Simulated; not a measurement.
# Neighbours in BiAu₂, shell by shell

BiAu₂ (space group Fd3̄m, No. 227), a = 7.945 Å. Cell and atoms were relaxed with PBEsol.

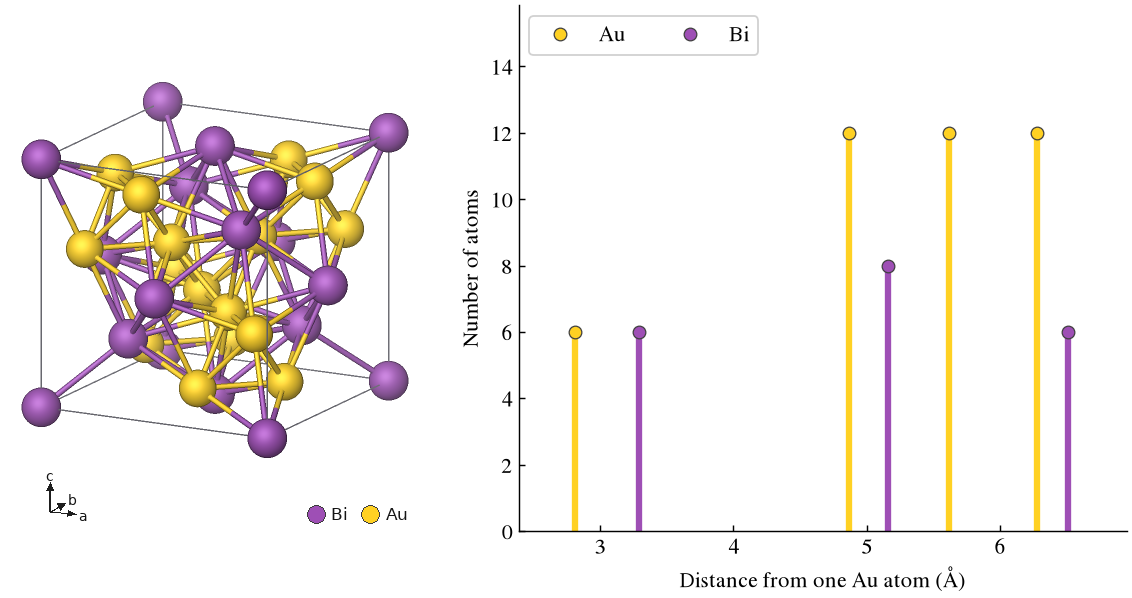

Counting outward from one Au, the atoms come in shells: 6 Au at 2.81 Å, 6 Bi at 3.29 Å, 12 Au at 4.87 Å and 8 Bi at 5.16 Å. A pair distribution function has its peaks at these distances, each broadened by the atoms' motion. The nearest atoms are Au themselves.

| distance (Å) | element | atoms |
| --- | --- | --- |
| 2.809 | Au | 6 |
| 3.294 | Bi | 6 |
| 4.866 | Au | 12 |
| 5.161 | Bi | 8 |
| 5.618 | Au | 12 |
| 6.281 | Au | 12 |
| 6.513 | Bi | 6 |

Cost of the run (cell relaxation, PBEsol, BiAu2, 6 atoms, k-mesh 6×6×6, cutoff 420 eV): 7.8 s of wall time on 8 threads of AMD EPYC 7R43 (Zen 3), shared host.
